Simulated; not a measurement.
**Polarisability and absorbance of two-dimensional HfSeS (model structure)**

Wanted: the polarisability per area and the absorbance of a HfSeS (model structure) sheet. The cell was made here by substitution or stacking, whether or not such a phase is known.

Method: DFT, PBE, plane-wave PAW, default files, scalar-relativistic, independent-particle optical response without local fields.

**1. The structure**

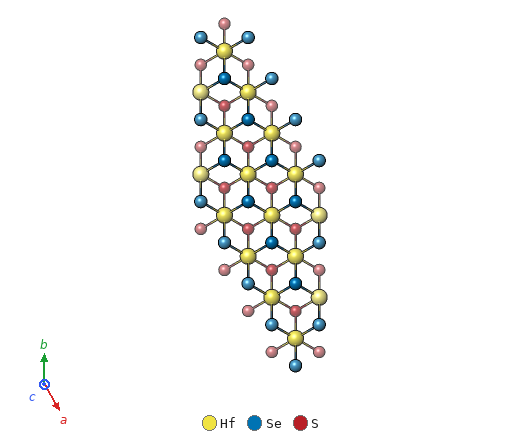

The cell as given, from above (hafnium yellow, selenium blue, sulfur red). 3×2×1 cells are drawn. Some periodic images of atoms are drawn too.

The cell holds 3 atoms: 1 Hf, 1 Se and 1 S. Cell: a = 3.750 Å, b = 6.495 Å, c = 29.795 Å, α = 90.0°, β = 90.0°, γ = 150.0°. All Zr replaced by Hf in a single layer of ZrSeS. Vacuum lies along c. The height across the vacuum is the one that the program set for its solve, not the one typed.

As a file:

```cif
data_structure
_symmetry_space_group_name_H-M 'P 1'
_symmetry_Int_Tables_number 1
_cell_length_a 3.7500
_cell_length_b 6.4952
_cell_length_c 29.7946
_cell_angle_alpha 90.000
_cell_angle_beta 90.000
_cell_angle_gamma 150.000
_cell_volume 362.86
loop_
_atom_site_label
_atom_site_type_symbol
_atom_site_fract_x
_atom_site_fract_y
_atom_site_fract_z
_atom_site_occupancy
Hf1 Hf 0.00000 0.00000 0.31488 1
Se2 Se 0.00000 0.66667 0.36910 1
S3 S 0.00000 0.33333 0.26851 1
```

**2. Relaxation**

The structure was built or cut out here, so it is relaxed before any spectrum is computed.

This step: DFT, PBE, plane-wave PAW, default files, scalar-relativistic, relaxation.

Input file input.yaml:

```yaml
crystal:
  lattice:
    - [3.75002383, 0.0, 0.0]
    - [-5.62503575, 3.2476159, 0.0]
    - [0.0, 0.0, 18.99728789]
  atoms:
    - { symbol: Hf, position: [0.0, 0.0, 0.49384164] }
    - { symbol: Se, position: [0.0, 0.66666667, 0.57888726] }
    - { symbol: S, position: [0.0, 0.33333333, 0.42111274] }
  periodic: [true, true, false]
kpoints:
  mp_grid: { grid: [12, 12, 1] }
scf:
  occupations: { method: fermi_dirac, width: 0.05 }
hamiltonian:
  xc: pbe
  pseudopotentials: { kind: paw }
output:
  forces: true
  stress: true
relax:
  f_tol: 0.02
  max_steps: 50
  cell: {}
```

Command:

```
$ dft run input.yaml --threads 4 --pin off --max-ram 8192MiB --backend cpu --events-out ev --progress --plain --runs-dir out
```

Numbers of over 12 decimals in the logs are rounded to 6 here.

The log of the run:

```text
Warning: crystal.periodic: the lattice vector that does not repeat stood 0.000° off the slab's normal, 18.997 Å along it as the deck builds it. The run solves the slab on a vector along the normal, 29.795 Å long, with every atom where it was (on the deck's vector they left 16.00 Å outside them, and the widest stretch free of ions among them is 1.62 Å). A fractional position that the run reports is one of the run's ce [...]
crystal.periodic: the lattice vector that does not repeat stood 0.000° off the slab's normal, 18.997 Å along it as the deck builds it. The run solves the slab on a vector along the normal, 29.795 Å long, with every atom where it was (on the deck's vector they left 16.00 Å outside them, and the widest stretch free of ions among them is 1.62 Å). A fractional position that the run reports is one of the run's cell, which [...]
Engine: dft, aarch64-unknown-linux-gnu
Pseudopotentials: kind: paw
Pseudopotential: Hf, paw, valence charge 26, recommended cutoff 420 eV (normal), Hf.paw
Pseudopotential: Se, paw, valence charge 16, recommended cutoff 420 eV (normal), Se.paw
Pseudopotential: S, paw, valence charge 6, recommended cutoff 420 eV (normal), S.paw
Functional definition: PBE
  parameter kappa = 0.804
  parameter beta = 0.066725
  exchange = pbe_x(kappa = kappa, mu = beta*pi^2/3)
  correlation = pbe_c(beta = beta)
Crystal: 3 atoms, lattice volume = 362.857 Å³
Basis set: ecut = 420 eV, 7143 PW (Γ), exchange–correlation on 54×90×400 points (8 copies of the dense FFT grid, shifted against one another)
Bands: 29, of which v1, the nominal top of the filled ones, is band 24 counted from 1 (23 counted from 0)
Symmetry: 6 space group operations
Space group: P3m1 (ITA 156), of the structure as read, at distance tolerance 7.1e-5 Å
k-points: 19 of 144 (time reversal used)
Non-local potential: Hf, projectors of the file, l = 0: 3, l = 1: 2, l = 2: 2, l = 3: 3
Non-local potential: Se, projectors of the file, l = 0: 2, l = 1: 2, l = 2: 3, l = 3: 1
Non-local potential: S, projectors of the file, l = 0: 2, l = 1: 2, l = 2: 2
PAW form: soft (Blöchl's): semilocal exchange-correlation on the pseudo side does not see the compensation charge
PAW one-centre angular grid: Hf, 590 points (default); XC on 64 Gauss nodes
PAW one-centre angular grid: Se, 590 points (default); XC on 64 Gauss nodes
PAW one-centre angular grid: S, 110 points (default); XC on 64 Gauss nodes
Initial density: superposition of atomic densities (neutral atoms: chi_scale 0, normalization atom), corrected by the library's trained network
Initial wavefunctions: pseudopotential atomic-orbital guess
Functional: x = pbe(κ = 0.804, μ = 0.219515), c = pbe(β = 0.066725)
SCF iter   1: F=—  HF=-22096.862423 eV  |F-HF|=—  |Δ(HF+E_count)|=         —  Δρ=9.83e-4  dr2=2.31e-2  ethr=1.77e-3  ⟨swp⟩=12.1  Hψ=3375  notcnv=0
preconditioner: auto → Resta (q_TF=auto, 1.947 Å⁻¹)  ε∞=1.8  [insulator: Δε(μ)=0.964 eV  Ē_g=11.959 eV  σ=0.050 eV  W_gap=1.00  n_scr=36 (ndim 8)  ℏωp=10.7 eV  f_vac=0.782  D(μ)=0.00/eV (n_scr^D=0)  ε∞_Penn≈1.8  vacuum switching on, ρ_ref=1.0e-2 e/Å³]
SCF iter   2: F=—  HF=-22096.867880 eV  |F-HF|=—  |Δ(HF+E_count)|=   5.46e-3  Δρ=1.25e-3  dr2=5.21e-2  ethr=4.81e-5  ⟨swp⟩=3.9  Hψ=1473  notcnv=0  defer=6
SCF iter   3: F=—  HF=-22096.862190 eV  |F-HF|=—  |Δ(HF+E_count)|=   5.69e-3  Δρ=2.95e-4  dr2=3.91e-4  ethr=4.81e-5  ⟨swp⟩=2.6  Hψ=756  notcnv=0  defer=6
SCF iter   4: F=—  HF=-22096.862698 eV  |F-HF|=—  |Δ(HF+E_count)|=   5.09e-4  Δρ=1.51e-4  dr2=1.34e-4  ethr=8.14e-7  ⟨swp⟩=3.4  Hψ=1267  notcnv=0  defer=6
SCF iter   5: F=—  HF=-22096.862776 eV  |F-HF|=—  |Δ(HF+E_count)|=   7.74e-5  Δρ=4.55e-5  dr2=9.70e-6  ethr=2.78e-7  ⟨swp⟩=2.7  Hψ=944  notcnv=0  defer=6
SCF iter   6: F=—  HF=-22096.862686 eV  |F-HF|=—  |Δ(HF+E_count)|=   9.02e-5  Δρ=1.54e-5  dr2=9.99e-7  ethr=2.02e-8  ⟨swp⟩=3.3  Hψ=1231  notcnv=0  defer=6
SCF iter   7: F=-22096.862686 eV  HF=-22096.862686 eV  |F-HF|=1.50e-7  |Δ(HF+E_count)|=   4.15e-7  Δρ=5.57e-6  dr2=9.32e-8  ethr=2.08e-10  ⟨swp⟩=5.4  Hψ=3126  notcnv=0
SCF 1 converged in 7 iterations: F = -22096.862686 eV  dr2 = 9.32e-8
  greatest PAW one-centre occupation: 1.000 electrons in one spin orbital (limit 2), on the Se atom at site 1 (counted from 0), in its partial waves of l = 2
relax step   1: F+E_penalty+E_count = -22096.86268608 eV  Δ(F+E_penalty+E_count) = +0.000e0 eV  max|allowed force component| = 9.253e-2 eV/Å  Δτ_max = 0.0000 Å  P = -1.044 N/m  Ω = 362.857 Å³  fix = [c, alpha, beta]  reactions: c -0.000 N/m  (7 SCF iters, dr2 threshold 1.00e-7 eV, accepted)
Crystal: 3 atoms, lattice volume = 355.738 Å³
Basis set: ecut = 420 eV, 6987 PW (Γ), exchange–correlation on 54×90×400 points (8 copies of the dense FFT grid, shifted against one another)
Initial density: handed on by an earlier stage of this run
Initial wavefunctions: those handed on with the density
iter 1 solved again at ethr=8.86e-6 eV; its pass at ethr=3.10e-3 eV (dr2=4.25e-3 eV) is discarded
SCF iter   1: F=—  HF=-22096.871141 eV  |F-HF|=—  |Δ(HF+E_count)|=         —  Δρ=5.31e-4  dr2=4.31e-3  ethr=8.86e-6  ⟨swp⟩=3.2  Hψ=3801  notcnv=0
preconditioner: auto → Resta (q_TF=auto, 1.954 Å⁻¹)  ε∞=1.8  [insulator: Δε(μ)=0.848 eV  Ē_g=12.000 eV  σ=0.050 eV  W_gap=1.00  n_scr=18 (ndim 8)  ℏωp=10.8 eV  f_vac=0.781  D(μ)=0.00/eV (n_scr^D=0)  ε∞_Penn≈1.8  vacuum switching on, ρ_ref=1.0e-2 e/Å³]
SCF iter   2: F=—  HF=-22096.870503 eV  |F-HF|=—  |Δ(HF+E_count)|=   6.38e-4  Δρ=3.60e-4  dr2=1.65e-3  ethr=8.86e-6  ⟨swp⟩=2.2  Hψ=771  notcnv=0
SCF iter   3: F=—  HF=-22096.870271 eV  |F-HF|=—  |Δ(HF+E_count)|=   2.32e-4  Δρ=1.50e-4  dr2=3.03e-4  ethr=3.44e-6  ⟨swp⟩=2.2  Hψ=681  notcnv=0
SCF iter   4: F=—  HF=-22096.870256 eV  |F-HF|=—  |Δ(HF+E_count)|=   1.47e-5  Δρ=9.76e-5  dr2=1.47e-4  ethr=6.30e-7  ⟨swp⟩=2.9  Hψ=781  notcnv=0
SCF iter   5: F=—  HF=-22096.870137 eV  |F-HF|=—  |Δ(HF+E_count)|=   1.20e-4  Δρ=4.43e-5  dr2=1.82e-5  ethr=3.07e-7  ⟨swp⟩=2.0  Hψ=624  notcnv=0
SCF iter   6: F=—  HF=-22096.870138 eV  |F-HF|=—  |Δ(HF+E_count)|=   1.45e-6  Δρ=1.29e-5  dr2=4.50e-7  ethr=3.79e-8  ⟨swp⟩=3.1  Hψ=1002  notcnv=0
SCF iter   7: F=-22096.870138 eV  HF=-22096.870138 eV  |F-HF|=2.94e-8  |Δ(HF+E_count)|=   2.45e-7  Δρ=4.68e-6  dr2=4.34e-8  ethr=6.25e-10  ⟨swp⟩=6.7  Hψ=2635  notcnv=0
SCF 2 converged in 7 iterations: F = -22096.870138 eV  dr2 = 4.34e-8
relax step   2: F+E_penalty+E_count = -22096.87013842 eV  Δ(F+E_penalty+E_count) = -7.452e-3 eV  max|allowed force component| = 6.693e-2 eV/Å  Δτ_max = 0.0046 Å  P = +0.081 N/m  Ω = 355.738 Å³  energy of the carried Pulay correction = +2.029e-4 eV  fix = [c, alpha, beta]  reactions: c +0.000 N/m  (7 SCF iters, dr2 threshold 3.00e-7 eV, accepted)
Crystal: 3 atoms, lattice volume = 354.507 Å³
iter 1 solved again at ethr=1.65e-6 eV; its pass at ethr=3.10e-3 eV (dr2=7.92e-4 eV) is discarded
SCF iter   1: F=—  HF=-22096.870194 eV  |F-HF|=—  |Δ(HF+E_count)|=         —  Δρ=3.07e-4  dr2=7.65e-4  ethr=1.65e-6  ⟨swp⟩=3.1  Hψ=3468  notcnv=0
preconditioner: auto → Resta (q_TF=auto, 1.955 Å⁻¹)  ε∞=1.8  [insulator: Δε(μ)=0.810 eV  Ē_g=11.988 eV  σ=0.050 eV  W_gap=1.00  n_scr=18 (ndim 8)  ℏωp=10.8 eV  f_vac=0.780  D(μ)=0.00/eV (n_scr^D=0)  ε∞_Penn≈1.8  vacuum switching on, ρ_ref=1.0e-2 e/Å³]
SCF iter   2: F=—  HF=-22096.870094 eV  |F-HF|=—  |Δ(HF+E_count)|=   1.00e-4  Δρ=1.77e-4  dr2=3.45e-4  ethr=1.59e-6  ⟨swp⟩=3.0  Hψ=794  notcnv=0
SCF iter   3: F=—  HF=-22096.870049 eV  |F-HF|=—  |Δ(HF+E_count)|=   4.53e-5  Δρ=1.00e-4  dr2=1.08e-4  ethr=7.19e-7  ⟨swp⟩=2.9  Hψ=915  notcnv=0
SCF iter   4: F=—  HF=-22096.869921 eV  |F-HF|=—  |Δ(HF+E_count)|=   1.28e-4  Δρ=6.30e-5  dr2=4.19e-5  ethr=2.26e-7  ⟨swp⟩=2.4  Hψ=642  notcnv=0
SCF iter   5: F=—  HF=-22096.869917 eV  |F-HF|=—  |Δ(HF+E_count)|=   4.25e-6  Δρ=2.36e-5  dr2=3.83e-6  ethr=8.72e-8  ⟨swp⟩=2.7  Hψ=841  notcnv=0
SCF iter   6: F=-22096.869917 eV  HF=-22096.869917 eV  |F-HF|=6.90e-9  |Δ(HF+E_count)|=   1.99e-7  Δρ=4.85e-6  dr2=8.89e-8  ethr=5.83e-10  ⟨swp⟩=5.4  Hψ=3237  notcnv=0
SCF 3 converged in 6 iterations: F = -22096.869917 eV  dr2 = 8.89e-8
relax step   3: F+E_penalty+E_count = -22096.86991703 eV  Δ(F+E_penalty+E_count) = +2.214e-4 eV  max|allowed force component| = 8.683e-2 eV/Å  Δτ_max = 0.0152 Å  P = -0.040 N/m  Ω = 354.507 Å³  energy of the carried Pulay correction = +2.384e-4 eV  fix = [c, alpha, beta]  (6 SCF iters, dr2 threshold 2.80e-7 eV, rejected (line search))
[...]
relax step   4: F+E_penalty+E_count = -22096.87046498 eV  Δ(F+E_penalty+E_count) = -3.266e-4 eV  max|allowed force component| = 3.205e-4 eV/Å  Δτ_max = 0.0063 Å  P = -0.002 N/m  Ω = 355.406 Å³  energy of the carried Pulay correction = +2.124e-4 eV  fix = [c, alpha, beta]  reactions: c -0.000 N/m  (10 SCF iters, accepted)
Basis set: ecut = 420 eV, 6987 PW (Γ), exchange–correlation on 50×90×400 points (8 copies of the dense FFT grid, shifted against one another)
Initial wavefunctions: pseudopotential atomic-orbital guess (no wavefunctions were taken with the density)
iter 1 solved again at ethr=2.22e-7 eV; its pass at ethr=3.10e-3 eV (dr2=1.07e-4 eV) is discarded
SCF iter   1: F=—  HF=-22096.870351 eV  |F-HF|=—  |Δ(HF+E_count)|=         —  Δρ=8.73e-6  dr2=4.90e-8  ethr=2.22e-7  ⟨swp⟩=5.9  Hψ=5823  notcnv=0
eigensolver tolerance schedule: the retry pair's looser diagonalisation over-reported the residual by 2175.23 of it (diagonalisation noise at 0.18 of the residual, at the tolerance the schedule requests for it); recorded, not acted on — ethr = c·dr2/N_el stays at c = 1.0e-1
preconditioner: auto → Resta (q_TF=auto, 1.954 Å⁻¹)  ε∞=1.8  [insulator: Δε(μ)=0.838 eV  Ē_g=11.993 eV  σ=0.050 eV  W_gap=1.00  n_scr=18 (ndim 8)  ℏωp=10.8 eV  f_vac=0.781  D(μ)=0.00/eV (n_scr^D=0)  ε∞_Penn≈1.8  vacuum switching on, ρ_ref=1.0e-2 e/Å³]
SCF iter   2: F=—  HF=-22096.870256 eV  |F-HF|=—  |Δ(HF+E_count)|=   9.54e-5  Δρ=5.45e-6  dr2=4.49e-8  ethr=1.02e-10  ⟨swp⟩=5.1  Hψ=1931  notcnv=0
SCF iter   3: F=—  HF=-22096.870256 eV  |F-HF|=—  |Δ(HF+E_count)|=  9.42e-10  Δρ=2.68e-6  dr2=6.91e-9  ethr=9.36e-11  ⟨swp⟩=2.3  Hψ=1019  notcnv=0
SCF iter   4: F=—  HF=-22096.870256 eV  |F-HF|=—  |Δ(HF+E_count)|=   9.53e-9  Δρ=1.18e-6  dr2=1.39e-8  ethr=1.44e-11  ⟨swp⟩=3.1  Hψ=1120  notcnv=0
SCF iter   5: F=—  HF=-22096.870256 eV  |F-HF|=—  |Δ(HF+E_count)|=  9.75e-10  Δρ=4.55e-7  dr2=5.99e-10  ethr=1.44e-11  ⟨swp⟩=2.7  Hψ=681  notcnv=0
SCF iter   6: F=—  HF=-22096.870256 eV  |F-HF|=—  |Δ(HF+E_count)|=  1.60e-10  Δρ=2.19e-7  dr2=5.86e-11  ethr=1.25e-12  ⟨swp⟩=3.3  Hψ=1143  notcnv=0
SCF iter   7: F=-22096.870256 eV  HF=-22096.870256 eV  |F-HF|=1.46e-11  |Δ(HF+E_count)|=  1.75e-10  Δρ=8.10e-8  dr2=7.19e-12  ethr=1.00e-12  ⟨swp⟩=9.1  Hψ=3282  notcnv=0
SCF 5 converged in 7 iterations: F = -22096.870256 eV  dr2 = 7.19e-12
relax step   5: F+E_penalty+E_count = -22096.87025583 eV  Δ(F+E_penalty+E_count) = +2.091e-4 eV  max|allowed force component| = 2.474e-4 eV/Å  Δτ_max = 0.0000 Å  P = -0.003 N/m  Ω = 355.406 Å³  fix = [c, alpha, beta]  reactions: c -0.000 N/m  stress off target by 2.61e-3 N/m on what of the cell is left free  SCF on the basis re-selected at this cell (its energy is not comparable with the rows above)  (7 SCF iters)
basis re-selected at this cell: Δ(F+E_penalty+E_count) = +2.091e-4 eV, ΔP = -0.000 N/m vs the last step (what re-selecting the basis moved, of the pressure what is left beyond the Pulay correction that the steps carried, after the strain that the cell walked since its last selection, with what the two solves' SCF thresholds leave and, on support functions, any second-order correction that the steps lacked; it is no measure of the basis error at this ecutwfc). The dense FFT grid was sized anew with the basis: this SCF ran on 25×45×200 points, the steps before it on 27×45×200, so part of this shift can come from that change (see relax.cell in the input reference). [rest of the remark cut]
SCF converged after 7 iterations
Free energy (F): -22096.870256 eV
Harris-Foulkes:  -22096.870256 eV  (|F-HF|=1.46e-11)
Internal energy: -22096.870245 eV  (E = F + TS)
E sigma→0 (E₀):  -22096.870250 eV
Entropy (-TS):   -0.000011 eV (-0.004 meV/atom)
Fermi energy:    -5.408603 eV
--- Per-component energies (eV) ---
  E_band       = -1307.709953
  E_kinetic    = 645.007694
  E_local      = -116455.931659  (includes V_loc(G=0)·N_el)
  E_nonlocal   = -1811.824332
  E_hartree    = 57562.762981
  E_xc         = -500.749690
  E_vxc        = -450.914271  (∫ρ·V_xc dr)
  E_paw        = -9437.683767  (= ΣΔE_a)
  E_vpaw       = 1640.427519  (= ΣTr[D̂ρ^β])
  E_aug_tail   = -0.000588  (compensation charges beyond the density's cutoff)
  E_ewald      = 47901.549116
  E_smearing   = -0.000011  (= −TS)
  E_closure    = -0.000000  (closes the sum)
  Σ components = -22096.870256   (vs F -22096.870256, Δ=0.00e0)
--- Forces (eV/Å), atoms counted from 1 ---
  atom   1  Hf    -0.00000000     0.00000000     0.00024692
  atom   2  Se     0.00000000    -0.00000000    -0.00003351
  atom   3  S     -0.00000000     0.00000000    -0.00021492
  max |Σ_I F_I| component: 1.51e-6 eV/Å
--- 2D stress c σ (N/m, compression-positive) ---
       -0.002615       0.000000      -0.000000
        0.000000      -0.002615       0.000000
       -0.000000       0.000000      -0.000000
  P = ½ c Tr σ = -0.0026 N/m
--- Relaxed structure (4 steps of the walk, 3 accepted, 1 SCFs on fresh bases) ---
  F+E_penalty+E_count = -22096.87025583 eV   max|allowed force component| = 2.474e-4 eV/Å   (the final SCF, on the basis selected at the relaxed cell)
  cell:  # Å, volume = 355.4063 Å³
    - [3.711322, 2.8569595748468437e-9, 0]
    - [-5.566983, 3.214099, 0]
    - [0, 0, 29.794576]
  atoms:
    - { symbol: Hf, position: [0, 0, 0.314845] }
    - { symbol: Se, position: [3.3306690738754696e-16, 0.666667, 0.369470] }
    - { symbol: S, position: [1.1102230246251565e-16, 0.333333, 0.268172] }
```

The job ended after 23 s (4 threads of Arm Neoverse V2, shared host; peak memory 0.78 GiB; 88 s of CPU time).

With the open boundary the program solves in a cell lengthened to 29.8 Å along the normal; volumes below are of that cell.

Step by step:

```csv
step,energy less that of the first step (eV),largest force component (eV/Å),volume (Å³)
1,0.0000,0.0925,362.86
2,-0.0075,0.0669,355.74
3,-0.0072,0.0868,354.51
4,-0.0078,0.0003,355.41
5*,-0.0076,0.0002,355.41
```

Relaxation steps marked * repeat the geometry before them on a plane-wave basis chosen anew for their cell, so energy and pressure can jump there. Relaxation step 3 was tried and not accepted.

Forces are held to the 6 operations that the run works with; a distortion that breaks them can't arise in this run.

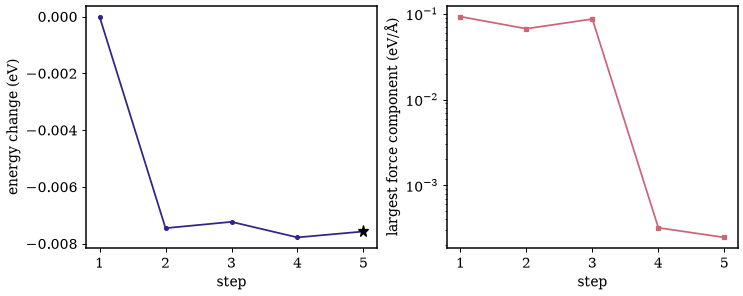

Energy and largest force along the relaxation. Stars mark steps on a basis chosen anew.

```csv
cell as run,before,after,change
a (Å),3.750,3.711,-1.0 %
b (Å),6.495,6.428,-1.0 %
```

The atoms that moved most (Å, along periodic axes as changes of fractional coordinates times the final cell, across vacuum about the mean position):

```csv
atom,dx,dy,dz,length
Se2,0.000,0.000,0.011,0.011
S3,0.000,0.000,-0.010,0.010
```

The relaxed structure:

```xyz
3
Lattice="3.7113 0.0000 0.0000 -5.5670 3.2141 0.0000 0.0000 0.0000 29.7946" Properties=species:S:1:pos:R:3
Hf    0.0000    0.0000    9.3807
Se   -3.7113    2.1427   11.0082
S    -1.8557    1.0714    7.9901
```

The relaxation ends with a largest force component of 2.5e-4 eV/Å.

(Continued in part 2 of 2.)

[Logs are printed without paths, hosts, clocks, repeated set-up lines and the standing remarks that a program may print on its own settings, such as how far it seeks lower states.]

[Hosts, paths, dates, database ids (printed as entryN), source tags and the programs' standing remarks are cut or masked in the printed files.]
